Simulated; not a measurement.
# Levels of theory for the phonons of InSe (R3m), part 3 of 3

Wanted: the same phonon run on InSe (R3m) at several levels of theory.

DFT PBEsol, scalar-relativistic, plane waves, PAW; PAW set soft_1 (the session's first sound run).

So far. Step 3 (Relaxing to small forces for the phonons): The largest force component left is 0.89 meV/Å and the pressure is -0.005 GPa, within the tolerances set. The cell now holds 29.33 Å³/atom. Step 4 (Phonons at this level, level PBEsol, PAW; PAW set soft …): Acoustic zeros apart, the lowest mode solved is real, 37.6 cm⁻¹.

The database entry behind the starting cell differs from later determinations by our own check (c about 1.5 % long), so it need not match the best structure at ambient conditions.

In doubt: the program warns that the response may not be converged on this k-mesh (step 6), which bears on the force constants and all frequencies.

**5. Relaxation at the next level (continued)**

Level of this step: DFT LDA, scalar-relativistic, plane waves, PAW; PAW set soft_1.

Relaxation path:

```
step  energy less that of the first step (eV)  largest force component (eV/Å)  pressure (GPa)  volume (Å³)
   1                                   0.0000                          0.1495           -1.67       117.32
   2                                  -0.0174                          0.1371            1.15       109.84
   3                                  -0.0276                          0.0334           -0.01       111.01
   4                                  -0.0280                          0.0373           -0.07       111.81
   5                                  -0.0286                          0.0066            0.02       111.14
   6                                  -0.0286                          0.0011            0.00       111.16
   7                                  -0.0286                          0.0000            0.00       111.15
  8*                                  -0.0280                          0.0001            0.00       111.15
```

Relaxation steps marked * repeat the geometry before them on a plane-wave basis chosen anew for their cell, so energy and pressure can jump there.

Forces are held to the 6 operations that the run works with; a distortion that breaks them can't arise in this run.

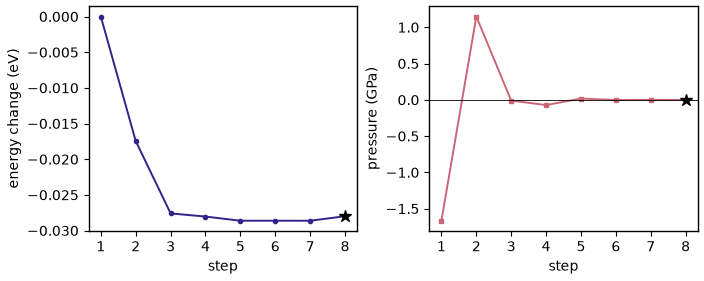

Energy and pressure along the relaxation. Stars mark steps on a basis chosen anew.

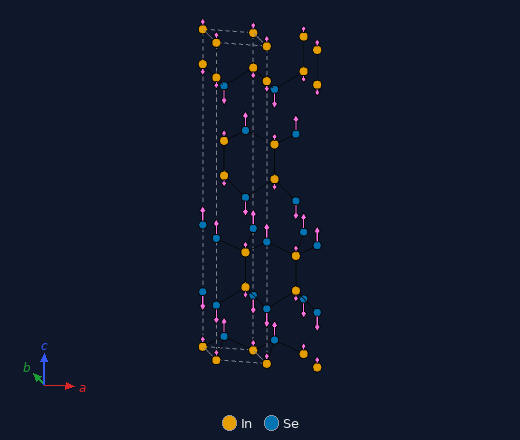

Displacements in the relaxation, exaggerated, measured against the changing cell; the longest in the cell stands for 0.07 Å. Bonds to atoms that aren't drawn are left out. 2×1×1 conventional cells are drawn. Some periodic images of atoms are drawn too.

| conventional cell, symmetrised | before | after | change |
| --- | --- | --- | --- |
| a (Å) | 4.009 | 3.974 | -0.9 % |
| b (Å) | 4.009 | 3.974 | -0.9 % |
| c (Å) | 25.282 | 24.385 | -3.5 % |
| volume (Å³/atom) | 29.33 | 27.79 | -5.3 % |

The atoms that moved most (Å, as changes of fractional coordinates times the final cell):

```csv
atom,dx,dy,dz,length
Se3,0.000,0.000,-0.067,0.067
Se4,0.000,0.000,0.066,0.066
In2,0.000,0.000,0.032,0.032
In1,0.000,0.000,-0.032,0.032
```

Numbers from this step:

```yaml
pressure: -0.001752 GPa
gap_on_the_k_mesh: 0.4624 eV
volume_per_atom: 27.79 Å³
direct_gap_on_mesh: 0.5481 eV
```

The volume is 27.79 Å³/atom, -5.3 % against the base level.

**6. Phonons at this level, level LDA, PAW; PAW set soft 1**

Phonons at this level's own cell.

input.yaml

```yaml
crystal:
  lattice:
    - [1.9868731906, 1.1471217714, 8.1282474787]
    - [-1.9868731906, 1.1471217714, 8.1282474787]
    - [0.0, -2.2942435429, 8.1282474787]
  atoms:
    - { symbol: In, position: [-0.0005444004, -0.0005444004, -0.0005444004] }
    - { symbol: In, position: [0.1119137886, 0.1119137886, 0.1119137886] }
    - { symbol: Se, position: [0.6141513091, 0.6141513091, 0.6141513091] }
    - { symbol: Se, position: [0.8304793026, 0.8304793026, 0.8304793026] }
kpoints:
  mp_grid: { grid: [9, 9, 9] }
hamiltonian:
  xc: lda
  pseudopotentials: { kind: paw, paw: { folder: soft_1 }, xc_functional: pbe }
scf:
  occupations: { method: fixed }
output:
  eigenvalues: true
phonons:
  method: dfpt
  dielectric: true
  rigid_motions: translations
```

Run with:

```console
> dft run input.yaml --threads 4 --pin off --max-ram 16384MiB --backend cpu --events-out ev --progress --plain --runs-dir out
```

Numbers of over 12 decimals in the logs are rounded to 6 here.

Log:

```text
[...]
Crystal: 4 atoms, lattice volume = 111.155 Å³
Basis set: ecut = 420 eV, 2193 PW (Γ), exchange–correlation on 120×120×120 points (8 copies of the dense FFT grid, shifted against one another)
Bands: 35, of which v1, the nominal top of the filled ones, is band 29 counted from 1 (28 counted from 0)
Symmetry: 6 space group operations
k-points: 205 of 729 (irreducible under 2 space group operations, time reversal used)
[...]
optical modes at Γ + LO–TO along q̂ = [1.0000, 0.0000, 0.0000]:
      ω (cm⁻¹)  modes    IR ((D/Å)²/amu)
[...]
optical modes at Γ + LO–TO along q̂ = [0.0000, 1.0000, 0.0000]:
      ω (cm⁻¹)  modes    IR ((D/Å)²/amu)
[...]
optical modes at Γ + LO–TO along q̂ = [0.0000, 0.0000, 1.0000]:
      ω (cm⁻¹)  modes    IR ((D/Å)²/amu)
[...]
175.86      2             1.7701
        178.38      2             9.0768
        196.58      1             1.7219
        227.12      1             0.0035
[key lines of the parts left out:]
SCF converged after 11 iterations
Free energy (F): -21682.868507 eV
Fermi energy:    7.476232 eV
```

Wall time 9.9 min (4 threads of Arm Neoverse V1, shared host); peak memory 3.3 GiB.

This step gave:

| Item | Value |
| --- | --- |
| sum-rule residual before enforcement | 1.10e-4 eV/Å² |
| miss of the charge sum rule | 0.004681 e |
| estimated error of the dielectric tensor | 0.07778 |
| estimated error of the Born charges | 0.02972 e |
| highest optical mode at the zone centre (no LO-TO term) | 227.1 cm⁻¹ |
| lowest optical zone-centre mode | 40.05 cm⁻¹ |
| mean high-frequency dielectric constant | 10.35 |
| largest Born charge (third of the trace) | -2.038 e |
| mean static dielectric constant | 12.86 |
| top of the zone-centre spectrum with the field | 227.1 cm⁻¹ |

Without the LO-TO term. Patterns of degenerate modes are one choice out of their space. The modes at Γ (shares of kinetic energy by element, %):

| mode | frequency (cm⁻¹) | symmetry | In % | Se % |
| --- | --- | --- | --- | --- |
| 1 | 0.0 | acoustic | 59 | 41 |
| 2 | 0.0 | acoustic | 59 | 41 |
| 3 | 0.0 | acoustic | 59 | 41 |
| 4 | 40.0 | E | 63 | 37 |
| 5 | 40.0 | E | 63 | 37 |
| 6 | 114.2 | A1 | 30 | 70 |
| 7 | 175.9 | E | 38 | 62 |
| 8 | 175.9 | E | 38 | 62 |
| 9 | 178.4 | E | 40 | 60 |
| 10 | 178.4 | E | 40 | 60 |
| 11 | 190.1 | A1 | 41 | 59 |
| 12 | 227.1 | A1 | 70 | 30 |

The highest optical mode at the zone centre (no LO-TO term) is 227.1 cm⁻¹, +3.9 cm⁻¹ against the base run, at a volume -5.3 % from the base. Acoustic zeros apart, the lowest mode solved is real, 40.0 cm⁻¹.

The log warns of the k mesh: “the force constants stand on the 9×9×9 k-mesh, whose period is 5.12 times the interband length at k = (0.4444, 0.4444, 0.4444), direct gap 0.548 eV, under 14: take them and everything formed from them as unconverged”.

**7. Summary of results**

```json
{
  "highest optical mode at the zone centre (no LO-TO term), PBEsol, PAW; PAW set soft_1": "223 cm⁻¹",
  "highest optical mode at the zone centre (no LO-TO term), LDA, PAW; PAW set soft_1": "227 cm⁻¹"
}
```

Across the rungs the highest optical mode at the zone centre (no LO-TO term) spans 223 cm⁻¹ (PBEsol, PAW; PAW set soft_1) to 227 cm⁻¹ (LDA, PAW; PAW set soft_1), a spread of 1.7 % of the base value, while the cell spans 27.79 (LDA, PAW; PAW set soft_1) to 29.33 Å³/atom (PBEsol, PAW; PAW set soft_1). The phonon runs cost from 38 min (LDA, PAW; PAW set soft_1) to 2.2 h (PBEsol, PAW; PAW set soft_1) of CPU time. The rungs differ in method, mesh or in what they compute (field response, Raman tensors), so these times are not like for like. The lowest optical mode at Γ spans 38 cm⁻¹ (PBEsol, PAW; PAW set soft_1) to 40 cm⁻¹ (LDA, PAW; PAW set soft_1). With the field response the log warns that the k mesh is coarse for the force constants too, so the frequencies may not be converged. The PAW files were made for PBE and serve the other functionals too. These are harmonic frequencies at zero temperature: anharmonic shifts, linewidths and thermal expansion are left out.

[Logs are printed without paths, hosts, clocks, repeated set-up lines and the standing remarks that a program may print on its own settings, such as how far it seeks lower states.]

[Hosts, paths, dates, database ids (printed as entryN), source tags and the programs' standing remarks are cut or masked in the printed files.]
